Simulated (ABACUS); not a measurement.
## Run report: Tb, single-point calculation at one volume of an equation of state (part 1 of 2)

- system: Tb (2 atoms in the cell)
- method: Kohn-Sham DFT of a periodic cell, revPBE, PseudoDojo NC SR 0.4.1 PBE standard, lanthanides 3+ (f in core), no spin polarisation (ABACUS 3.10.1)

The structure derives from an entry of the Crystallography Open Database. It belongs to a series of runs on one base structure; here: volume scaled by 0.98.

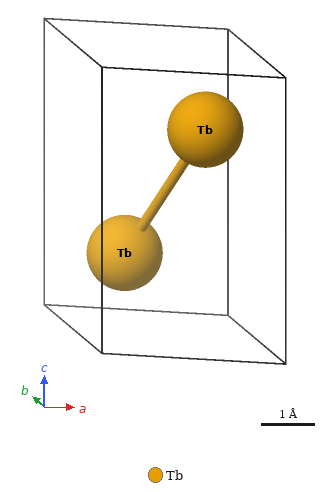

Figure 1. The structure (ball-and-stick view of the cell of the calculation, seen slightly off an axis). An atom can appear more than once, as a periodic image. Near neighbours in the periodic cell (some may lie outside the picture): Tb has 12 Tb at 3.50 to 3.58 Å.

## Input file
```
INPUT_PARAMETERS
suffix              Tb
calculation         scf
basis_type          pw
pseudo_dir          ./
symmetry            1
dft_functional      revpbe
ecutwfc             50
pseudo_rcut         10
nspin               1
nbands              15
ks_solver           dav
smearing_method     fd
smearing_sigma      0.00367493
scf_thr             1e-08
scf_nmax            100
mixing_type         broyden
mixing_beta         0.7
cal_force           1
cal_stress          1
kpar                4
```

## File STRU
```
ATOMIC_SPECIES
Tb 158.9254 Tb.upf

LATTICE_CONSTANT
1.8897261246

LATTICE_VECTORS
3.5768314866 0.0000000000 0.0000000000
-1.7884157433 3.0976269324 0.0000000000
0.0000000000 0.0000000000 5.6553867681

ATOMIC_POSITIONS
Cartesian

Tb
0.0
2
1.7884157435 1.0325423107 4.2415400761 1 1 1
-0.0000000002 2.0650846217 1.4138466920 1 1 1
```

## File KPT
```
K_POINTS
0
Gamma
6 6 4 0 0 0
```

Machine: 4 threads of Intel Xeon @ 2.90GHz (Ice Lake), 192 GiB of memory available, shared host.

Run as:
```bash
OMP_NUM_THREADS=1 mpirun -np 4 abacus > log
```

## Output
```
ABACUS v3.10.1

               Atomic-orbital Based Ab-initio Computation at UStc

 ------------------------------------------------------------------------------------

 READING GENERAL INFORMATION
                           global_out_dir = OUT.Tb/
                           global_in_card = INPUT
                               pseudo_dir = ./
                              orbital_dir =
                                    DSIZE = 4
                                    GSIZE = 1

 READING UNITCELL INFORMATION
                                    ntype = 1
                  lattice constant (Bohr) = 1.88973
              lattice constant (Angstrom) = 1

 READING ATOM TYPE 1
                               atom label = Tb
                      L=0, number of zeta = 1
                      L=1, number of zeta = 1
                      L=2, number of zeta = 1
             number of atom for this type = 2

                        TOTAL ATOM NUMBER = 2
CARTESIAN COORDINATES ( UNIT =       1.889726124600 Bohr ).
    atom                   x                   y                   z     mag                  vx                  vy                  vz
tauc_Tb1            1.7884157435        1.0325423107        4.2415400761  0.0000        0.0000000000        0.0000000000        0.0000000000
tauc_Tb2           -0.0000000002        2.0650846217        1.4138466920  0.0000        0.0000000000        0.0000000000        0.0000000000

                          Volume (Bohr^3) = 422.85
                             Volume (A^3) = 62.6599

 Lattice vectors: (Cartesian coordinate: in unit of a_0)
             +3.57683                  +0                  +0
             -1.78842            +3.09763                  +0
                   +0                  +0            +5.65539
 Reciprocal vectors: (Cartesian coordinate: in unit of 2 pi/a_0)
            +0.279577           +0.161414                  -0
                   -0           +0.322828                  -0
                   +0                  -0           +0.176823
 The esolver type has been set to : ksdft_pw

                PAO radial cut off (Bohr) = 10

 Read in pseudopotential file is Tb.upf
                     pseudopotential type = NC
          exchange-correlation functional = PBE
                 nonlocal core correction = 1
                        valence electrons = 11
                                     lmax = 3
                           number of zeta = 4
                     number of projectors = 7
                           L of projector = 0
                           L of projector = 0
                           L of projector = 1
                           L of projector = 1
                           L of projector = 2
                           L of projector = 2
                           L of projector = 3
 XC functional updated to : revpbe
          exchange-correlation functional = REVPBE
     initial pseudo atomic orbital number = 20

 SETUP THE ELECTRONS NUMBER
            electron number of element Tb = 11
      total electron number of element Tb = 22
            AUTOSET number of electrons:  = 22
                           occupied bands = 11
                                   NBANDS = 15
                                   NLOCAL = 18

 SETUP THE PLANE WAVE BASIS
 energy cutoff for charge/potential (unit:Ry) = 200
            fft grid for charge/potential = [ 32, 32, 50 ]
                        fft grid division = [ 1, 1, 1 ]
        big fft grid for charge/potential = [ 32, 32, 50 ]
                                     nbxx = 51200
                                     nrxx = 51200

 SETUP PLANE WAVES FOR CHARGE/POTENTIAL
                    number of plane waves = 20185
                         number of sticks = 637

 PARALLEL PW FOR CHARGE/POTENTIAL
     PROC   COLUMNS(POT)             PW
        1            637          20185
 --------------- sum -------------------
        1            637          20185
                            number of |g| = 1016
                                  max |g| = 18.0509
                                  min |g| = 0

----------- Double Check Mixing Parameters Begin ------------
mixing_type: broyden
mixing_beta: 0.7
mixing_gg0: 1
mixing_gg0_min: 0.1
mixing_ndim: 8
----------- Double Check Mixing Parameters End ------------

 LATTICE VECTORS: (CARTESIAN COORDINATE: IN UNIT OF A0)
             +3.57683                  +0                  +0
             -1.78842            +3.09763                  +0
                   +0                  +0            +5.65539
                       right hand lattice = 1
                                   NORM_A = 3.57683
                                   NORM_B = 3.57683
                                   NORM_C = 5.65539
                           ALPHA (DEGREE) = 90
                           BETA  (DEGREE) = 90
                           GAMMA (DEGREE) = 120

 The lattice vectors have been changed (STRU_SIMPLE.cif)

(for optimal symmetric configuration:)
                             BRAVAIS TYPE = 4
                     BRAVAIS LATTICE NAME = 04. Hexagonal cell
                                    ibrav = 4
                                    IBRAV = 4
                                  BRAVAIS = HEXAGONAL CELL
                       LATTICE CONSTANT A = 3.57683
                                C/A RATIO = 1.58112
Original cell was already a primitive cell.
                        ROTATION MATRICES = 24
              PURE POINT GROUP OPERATIONS = 12
                   SPACE GROUP OPERATIONS = 24
                                       C2 = 3
                                       C3 = 2
                                       C4 = 0
                                       C6 = 0
                                       S1 = 3
                                       S3 = 0
                                       S4 = 0
                                       S6 = 2
                              POINT GROUP = D_3d
                                       C2 = 7
                                       C3 = 2
                                       C4 = 0
                                       C6 = 2
                                       S1 = 7
                                       S3 = 2
                                       S4 = 0
                                       S6 = 2
               POINT GROUP IN SPACE GROUP = D_6h

 SETUP K-POINTS
                                    nspin = 1
                   Input type of k points = Monkhorst-Pack(Gamma)
                                   nkstot = 144
                       right hand lattice = 1
(for reciprocal lattice: )
                             BRAVAIS TYPE = 4
                     BRAVAIS LATTICE NAME = 04. Hexagonal cell
                                    ibrav = 4
                       right hand lattice = 1
(for k-lattice: )
                             BRAVAIS TYPE = 4
                     BRAVAIS LATTICE NAME = 04. Hexagonal cell
                                    ibrav = 4
                       right hand lattice = 1
                        ROTATION MATRICES = 24
                               nkstot_ibz = 21
K-POINTS REDUCTION ACCORDING TO SYMMETRY
     IBZ    DIRECT_X    DIRECT_Y    DIRECT_Z  WEIGHT  ibz2bz
       1  0.00000000  0.00000000  0.00000000  0.0069       0
       2 -0.16666667  0.16666667  0.00000000  0.0417       1
       3 -0.33333333  0.33333333  0.00000000  0.0417       2
       4  0.50000000  0.50000000  0.00000000  0.0208       3
       5 -0.16666667  0.33333333  0.00000000  0.0417       7
       6  0.50000000  0.33333333  0.00000000  0.0833       8
       7  0.33333333  0.33333333  0.00000000  0.0139      14
       8  0.00000000  0.00000000  0.25000000  0.0139      36
       9 -0.16666667  0.16666667  0.25000000  0.0833      37
      10 -0.33333333  0.33333333  0.25000000  0.0833      38
      11  0.50000000  0.50000000  0.25000000  0.0417      39
      12 -0.16666667  0.33333333  0.25000000  0.0833      43
      13  0.50000000  0.33333333  0.25000000  0.1667      44
      14  0.33333333  0.33333333  0.25000000  0.0278      50
      15  0.00000000  0.00000000  0.50000000  0.0069      72
      16 -0.16666667  0.16666667  0.50000000  0.0417      73
      17 -0.33333333  0.33333333  0.50000000  0.0417      74
      18  0.50000000  0.50000000  0.50000000  0.0208      75
      19 -0.16666667  0.33333333  0.50000000  0.0417      79
      20  0.50000000  0.33333333  0.50000000  0.0833      80
      21  0.33333333  0.33333333  0.50000000  0.0139      86

                               nkstot now = 21
[... K-POINTS DIRECT COORDINATES: 21 rows ...]

           k-point number in this process = 6
       minimum distributed K point number = 5
[... stars of the k points ...]

[... K-POINTS CARTESIAN COORDINATES: 6 rows ...]

[... K-POINTS DIRECT COORDINATES: 6 rows ...]

 SETUP PLANE WAVES FOR WAVE FUNCTIONS
     energy cutoff for wavefunc (unit:Ry) = 50
              fft grid for wave functions = [ 32, 32, 50 ]
                    number of plane waves = 3681
                         number of sticks = 199

 PARALLEL PW FOR WAVE FUNCTIONS
     PROC   COLUMNS(POT)             PW
        1            199           3681
 --------------- sum -------------------
        1            199           3681

 SETUP NONLOCAL PSEUDOPOTENTIALS IN PLANE WAVE BASIS
 Tb non-local projectors:
 projector 1 L=0
 projector 2 L=0
 projector 3 L=1
 projector 4 L=1
 projector 5 L=2
 projector 6 L=2
 projector 7 L=3
      TOTAL NUMBER OF NONLOCAL PROJECTORS = 50

 Init Non-Local PseudoPotential table :
 Init Non-Local-Pseudopotential done.

                                     npwx = 2563

 Make real space PAO into reciprocal space.
       max mesh points in Pseudopotential = 1001
     dq(describe PAO in reciprocal space) = 0.01
                                    max q = 853

 number of pseudo atomic orbitals for Tb is 4
WARNING: norm of atomic wavefunction # 3 of atomic type Tb is 0.999439, renormalized
WARNING: norm of atomic wavefunction # 4 of atomic type Tb is 0.999197, renormalized

 -------------------------------------------
 SELF-CONSISTENT
 -------------------------------------------
                                 init_chg = atomic

 PW ALGORITHM --------------- ION=   1  ELEC=   1--------------------------------
 Notice: Threshold on eigenvalues was too large.
 hsover_error=0.22 > DRHO=0.00777735
 Origin diag ethr = 0.01
 New diag ethr = 3.53516e-05

 Density error is 0.0075624438258
                          Error Threshold = 3.53516108194e-05
----------------------------------------------------------
     Energy           Rydberg                 eV
----------------------------------------------------------
 E_KohnSham     -170.6583481334      -2321.9259458825
 E_Harris       -171.1606454954      -2328.7600520961
 E_Fermi        0.7949730752         10.8161635793
----------------------------------------------------------
```

The revPBE equation of state behind this (2 atoms in its input) took 4.4 s (wall time) on 4 MPI ranks of Intel Xeon Platinum 8375C (Ice Lake). The machine was shared with other jobs.
